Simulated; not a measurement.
# Sharvin conductance of Nb (Im-3m), part 2 of 2

Wanted: the ballistic conductance of Nb (Im-3m) along low-index directions, as a figure of merit for narrow wires.

unnamed code; plane-wave DFT, PBE, fully relativistic PAW files, spin-orbit coupling; ballistic transport by layer matching (Landauer), zero bias.

So far, lead conductance per cell (G₀): step 3 (current along the normal of (100)) 2.67.

## (4) Current along the normal of (110)

The cell is set up so that its first two vectors span the (110) plane. A perfect crystal passes every channel, so the count of right-moving states at the Fermi level is the result.

This run holds the same structure in another cell (a 3.328 → 2.882 Å, b 3.328 → 2.882 Å, c 3.328 → 4.706 Å, γ 90.0 → 109.5°).

The input, input.yaml:

```yaml
crystal:
  lattice:
    - [2.8820459413, 0.0, 0.0]
    - [-0.9606819804, 2.7172189717, 0.0]
    - [0.0, 0.0, 4.7063613142]
  atoms:
    - { symbol: Nb, position: [0.0, 0.0, 0.0] }
    - { symbol: Nb, position: [0.5, 0.5, 0.5] }
hamiltonian:
  xc: pbe
  pseudopotentials: { kind: paw_fr }
scf:
  occupations: { method: fermi_dirac, width: 0.1 }
magnetization:
  noncollinear: true
  spin_orbit: true
kpoints:
  mp_grid: { grid: [14, 14, 9] }
output:
  transmission:
    leads: [[0, 0]]
    kmesh: [26, 26]
    e_range: [-0.27, 0.27]
    de: 0.036
```

Command:

```bash
dft run input.yaml --threads 2 --pin off --max-ram 4096MiB --backend cpu --events-out ev --progress --plain --runs-dir out
```

Numbers of over 12 decimals in the logs are rounded to 6 here.

The log of the run:

```text
[...]
Crystal: 2 atoms, lattice volume = 36.856 Å³
Basis set: ecut = 420 eV, 729 PW (Γ)
Bands: 34, of which v1, the nominal top of the filled ones, is band 26 counted from 1 (25 counted from 0)
Symmetry: 16 space group operations + 16 with time reversal
[...]
k-points: 285 of 1764
Projection manifold: j_resolved (fully-relativistic pseudo-atomic orbitals)
[...]
SCF iter   1: F=—  HF=-9107.546057 eV  |F-HF|=—  |Δ(HF+E_count)|=         —  Δρ=7.77e-2  dr2=2.56e0  dr2_m=0.00e0 (ungated)  ethr=3.10e-3  |M|=0.00e0 ∫|m|=0.00e0 μB  |m|>n=0.0e0 m-floor=0.0e0 τ_xc=0.0e0  β_m=0.30  ⟨swp⟩=5.5  Hψ=21425  notcnv=0  defer=10
[...]
SCF iter   7: F=-9106.611293 eV  HF=-9106.611293 eV  |F-HF|=6.18e-11  |Δ(HF+E_count)|=   3.89e-9  Δρ=2.03e-6  dr2=7.12e-10  dr2_m=0.00e0 (ungated)  ethr=1.40e-10  |M|=0.00e0 ∫|m|=0.00e0 μB  |m|>n=0.0e0 m-floor=0.0e0 τ_xc=0.0e0  ⟨swp⟩=1.0  Hψ=14728  notcnv=0
SCF 1 converged in 7 iterations: F = -9106.611293 eV  dr2 = 7.12e-10
[...]
transmission: 152 of 1464 steps passed
transmission: 296 of 1464 steps passed
[...]
transmission: 1464 of 1464 steps passed
SCF converged after 7 iterations
Magnetization: |M| = 0.0000 μB,  M = (+0.0000, +0.0000, +0.0000) μB
Absolute magnetization: 0.0000 μB (∫|m|)
  site 0: m = (+0.0000, +0.0000, +0.0000) μB, |m| = 0.0000 μB  (R = 1.19 Å)
  site 1: m = (+0.0000, +0.0000, +0.0000) μB, |m| = 0.0000 μB  (R = 1.19 Å)
Free energy (F): -9106.611293 eV
[...]
Internal energy: -9106.508825 eV  (E = F + TS)
E sigma→0 (E₀):  -9106.560059 eV
Entropy (-TS):   -0.102468 eV (-51.234 meV/atom)
Fermi energy:    17.329462 eV
[...]
--- Band table (eV; the first three rows and the last of 285) ---
  k-point 0: bands = [... 22 lower, 17.6457, 17.6457, 17.6467, 17.6467, 17.7562, 17.7562, 19.4871, 19.4871, ... 4 higher]
  k-point 1: bands = [... 22 lower, 17.5884, 17.5884, 17.6628, 17.6628, 17.8220, 17.8220, 19.1430, 19.1430, ... 4 higher]
  k-point 2: bands = [... 22 lower, 17.3889, 17.3889, 17.5905, 17.5905, 18.1593, 18.1593, 18.4118, 18.4118, ... 4 higher]
  k-point 284: bands = [... 22 lower, 15.9916, 15.9916, 17.6409, 17.6409, 18.6444, 18.6444, 18.9210, 18.9210, ... 4 higher]
--- Transmission ---
  basis      : 67 plane waves across, 8 finite elements along
  points     : 183, standing for a mesh of 26 x 26
[...]
crystal 0  : Nb2, at the sites [0, 0], period 4.7064 Å: whole cells are its period
[...]
filled         : 24.6 meV over the level at which it is neutral
    channels       : 3.653846e0 of both spins
[...]
slowest decay  : 0.0657 /Å at (-0.2308, 0.1154)
```

Elapsed: 12 min, on 2 threads of Intel Xeon Platinum 8488C (Sapphire Rapids), shared host; peak memory 0.8 GiB; 15 min of CPU time.

This step gave:

```
free energy                                : -9106.6113 eV
energy at zero smearing                    : -9106.5601 eV
cell area                                  : 7.831 Å²
ballistic conductance of the lead          : 1.81e15 S/m²
estimated errors of the lead's conductance : 0, 5.1, 2.2 % (band edges, k-mesh, distance from neutral)
lead conductance per cell                  : 1.825 G₀
```

Both spins together. Table of open channels, zone mean, lead by energy, zero at the Fermi level:

```
energy (eV)  open channels, zone mean, lead
     -0.270                            4.36
     -0.234                            4.46
     -0.198                            4.32
     -0.162                            4.28
     -0.126                            4.16
     -0.090                            4.06
     -0.054                            3.78
     -0.018                            3.67
      0.018                            3.65
      0.054                            3.47
      0.090                            3.34
      0.126                            3.24
      0.162                            3.14
      0.198                            3.06
      0.234                            2.81
      0.270                            2.64
```

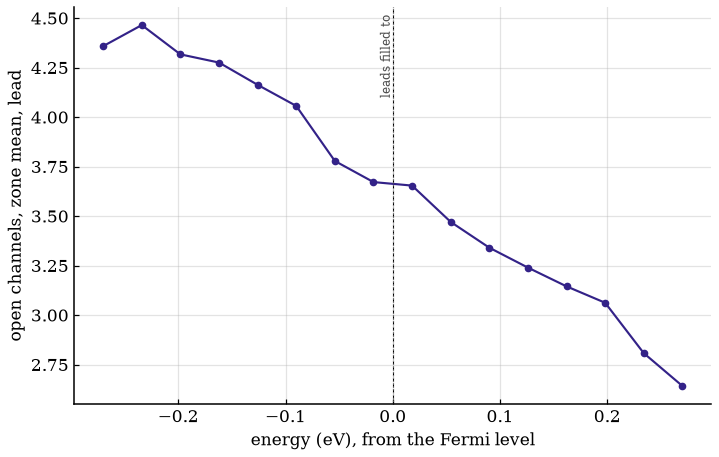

Open channels, zone mean, lead, plotted against energy.

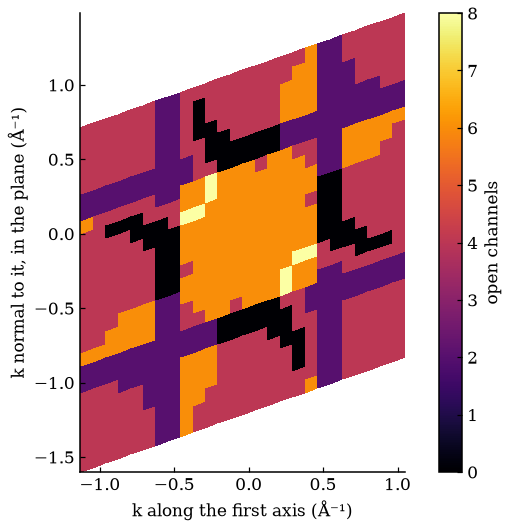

Open channels over k1 and k2. At -0.0180 eV from the Fermi level (the log's summary may quote the solved energy on the other side of it), spin spinor.

Spin spinor, k parallel (0, 0); listed up to 1.5 Å⁻¹. Table of Im kz of the slowest decaying states by energy, zero at the Fermi level:

```
energy (eV)  decay 1 (Å⁻¹)  decay 2 (Å⁻¹)  decay 3 (Å⁻¹)  decay 4 (Å⁻¹)
     -0.270          0.137          0.337          0.729           1.15
     -0.234          0.122          0.327          0.718           1.15
     -0.198          0.103          0.317          0.706           1.15
     -0.162         0.0790          0.306          0.694           1.14
     -0.126         0.0404          0.296          0.682           1.14
     -0.090          0.284          0.669           1.13              -
     -0.054          0.272          0.656           1.13              -
     -0.018          0.260          0.642           1.13              -
      0.018          0.247          0.627           1.12              -
      0.054          0.233          0.612           1.12              -
      0.090          0.218          0.595           1.11              -
      0.126          0.202          0.577           1.11              -
      0.162          0.184          0.558           1.11              -
      0.198          0.164          0.537           1.10              -
      0.234          0.141          0.513           1.10              -
      0.270          0.111          0.485           1.09              -
```

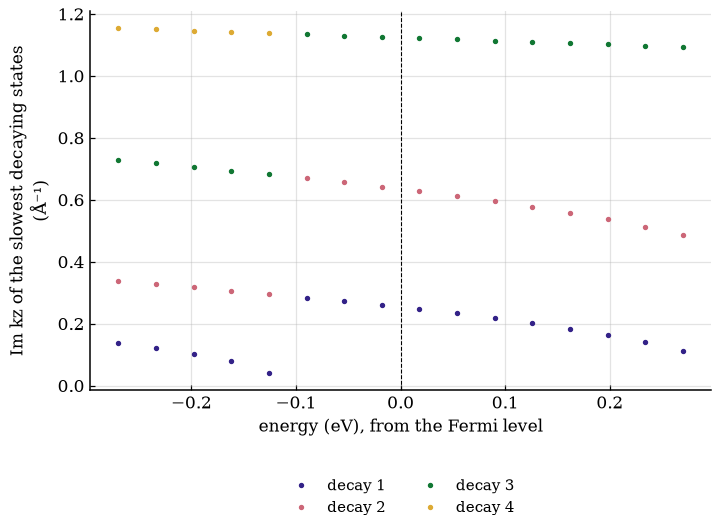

Im kz of the slowest decaying states against energy.

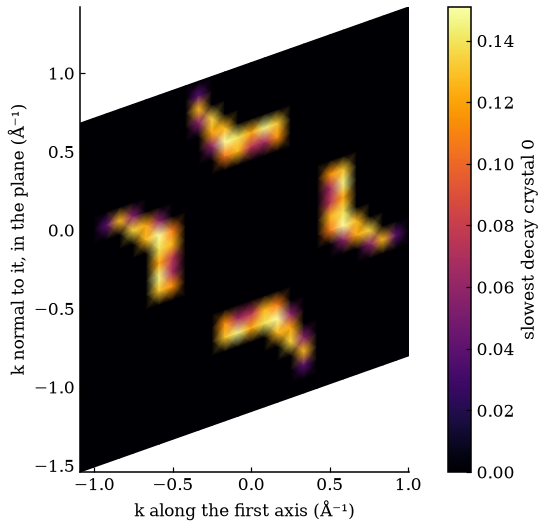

Slowest decay crystal 0 over k1 and k2. At -0.0180 eV from the Fermi level (the log's summary may quote the solved energy on the other side of it), spin spinor.

The ballistic conductance of the lead is 1.8e15 S/m², 3.5 % under the 1.9e15 S/m² of the last finished run, within the error estimates, leads' steps apart, of 3.4 and 5.1 %.

## (5) Current along the normal of (110), with changed settings

A repeat with a changed input, to see how far the result depends on it.

This step: plane-wave DFT, PBE, fully relativistic PAW files, spin-orbit coupling; ballistic transport by layer matching (Landauer), zero bias; changed: output.transmission.kmesh = [13, 13], output.transmission.e_range = [0, 2], output.transmission.de = 0.1.

Edit input.yaml of step 4 so:

```diff
@@ -19,6 +19,2 @@
 output:
-  transmission:
-    leads: [[0, 0]]
-    kmesh: [26, 26]
-    e_range: [-0.27, 0.27]
-    de: 0.036
+  transmission: { leads: [[0, 0]], kmesh: [13, 13], e_range: [0, 2], de: 0.1 }
```

The log of the run:

```text
[...]
Crystal: 2 atoms, lattice volume = 36.856 Å³
Basis set: ecut = 420 eV, 729 PW (Γ)
Bands: 34, of which v1, the nominal top of the filled ones, is band 26 counted from 1 (25 counted from 0)
Symmetry: 16 space group operations + 16 with time reversal
[...]
k-points: 285 of 1764
Projection manifold: j_resolved (fully-relativistic pseudo-atomic orbitals)
[...]
SCF iter   1: F=—  HF=-9107.546057 eV  |F-HF|=—  |Δ(HF+E_count)|=         —  Δρ=7.77e-2  dr2=2.56e0  dr2_m=0.00e0 (ungated)  ethr=3.10e-3  |M|=0.00e0 ∫|m|=0.00e0 μB  |m|>n=0.0e0 m-floor=0.0e0 τ_xc=0.0e0  β_m=0.30  ⟨swp⟩=5.5  Hψ=21425  notcnv=0  defer=10
[...]
SCF iter   7: F=-9106.611293 eV  HF=-9106.611293 eV  |F-HF|=6.18e-11  |Δ(HF+E_count)|=   3.89e-9  Δρ=2.03e-6  dr2=7.12e-10  dr2_m=0.00e0 (ungated)  ethr=1.40e-10  |M|=0.00e0 ∫|m|=0.00e0 μB  |m|>n=0.0e0 m-floor=0.0e0 τ_xc=0.0e0  ⟨swp⟩=1.0  Hψ=14728  notcnv=0
SCF 1 converged in 7 iterations: F = -9106.611293 eV  dr2 = 7.12e-10
[...]
transmission: 40 of 392 steps passed
transmission: 80 of 392 steps passed
[...]
transmission: 392 of 392 steps passed
SCF converged after 7 iterations
Magnetization: |M| = 0.0000 μB,  M = (+0.0000, +0.0000, +0.0000) μB
Absolute magnetization: 0.0000 μB (∫|m|)
  site 0: m = (+0.0000, +0.0000, +0.0000) μB, |m| = 0.0000 μB  (R = 1.19 Å)
  site 1: m = (+0.0000, +0.0000, +0.0000) μB, |m| = 0.0000 μB  (R = 1.19 Å)
Free energy (F): -9106.611293 eV
[...]
Internal energy: -9106.508825 eV  (E = F + TS)
E sigma→0 (E₀):  -9106.560059 eV
Entropy (-TS):   -0.102468 eV (-51.234 meV/atom)
Fermi energy:    17.329462 eV
[...]
--- Band table (eV; the first three rows and the last of 285) ---
  k-point 0: bands = [... 22 lower, 17.6457, 17.6457, 17.6467, 17.6467, 17.7562, 17.7562, 19.4871, 19.4871, ... 4 higher]
  k-point 1: bands = [... 22 lower, 17.5884, 17.5884, 17.6628, 17.6628, 17.8220, 17.8220, 19.1430, 19.1430, ... 4 higher]
  k-point 2: bands = [... 22 lower, 17.3889, 17.3889, 17.5905, 17.5905, 18.1593, 18.1593, 18.4118, 18.4118, ... 4 higher]
  k-point 284: bands = [... 22 lower, 15.9916, 15.9916, 17.6409, 17.6409, 18.6444, 18.6444, 18.9210, 18.9210, ... 4 higher]
--- Transmission ---
  basis      : 67 plane waves across, 8 finite elements along
  points     : 49, standing for a mesh of 13 x 13
[...]
crystal 0  : Nb2, at the sites [0, 0], period 4.7064 Å: whole cells are its period
[...]
channels       : 3.467456e0 of both spins
    conductance    : none, the energies end too early or step too widely for 300 K: set another output.transmission.e_range or a lower de, or, where they end at an eighth of basis.ecutwfc, a higher one
    slowest decay  : 0.1008 /Å at (0.2308, 0.0000)
```

Run time: 2.4 min. Hardware: 2 threads; peak memory 0.8 GiB.

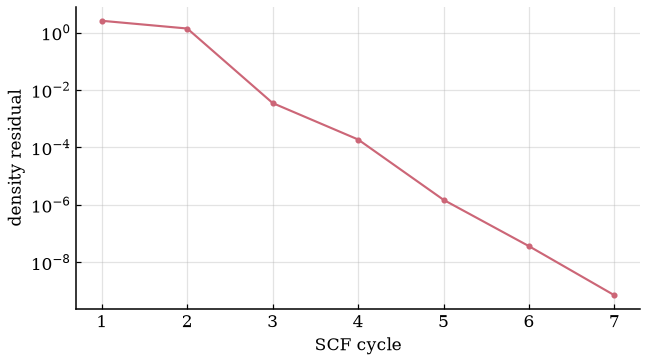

Residual by cycle in this run.

The run finished with changed settings (output.transmission.kmesh = [13, 13], output.transmission.e_range = [0, 2] and output.transmission.de = 0.1); it serves as a test.

## (6) What came out

| Item | Value |
| --- | --- |
| Sharvin conductance along the normal of (100) | 1.9e15 S/m² |
| Sharvin conductance along the normal of (110) | 1.8e15 S/m² |

Nb (Im-3m) conducts ballistically at 1.8 to 1.9×10¹⁵ S/m², above copper's free-electron value, G0 k_F²/4π = 1.14×10¹⁵ S/m² for k_F = 1.36 Å⁻¹. The mean over these directions is 1.8×10¹⁵ S/m²; for a spherical Fermi surface 3/(4 G/A) would give ρλ = 4.1×10⁻¹⁶ Ω m², and narrow wires want a small ρλ. The best direction conducts 3.6 % more than the worst; with an error estimate of up to 5.1 % on each value, that isn't resolved. This Fermi surface has several sheets, so the spherical formula is a guide alone. A ballistic conductance counts channels; it says nothing of how often electrons scatter.

[Logs are printed without paths, hosts, clocks, repeated set-up lines and the standing remarks that a program may print on its own settings, such as how far it seeks lower states.]

[Hosts, paths, dates, database ids (printed as entryN), source tags and the programs' standing remarks are cut or masked in the printed files.]
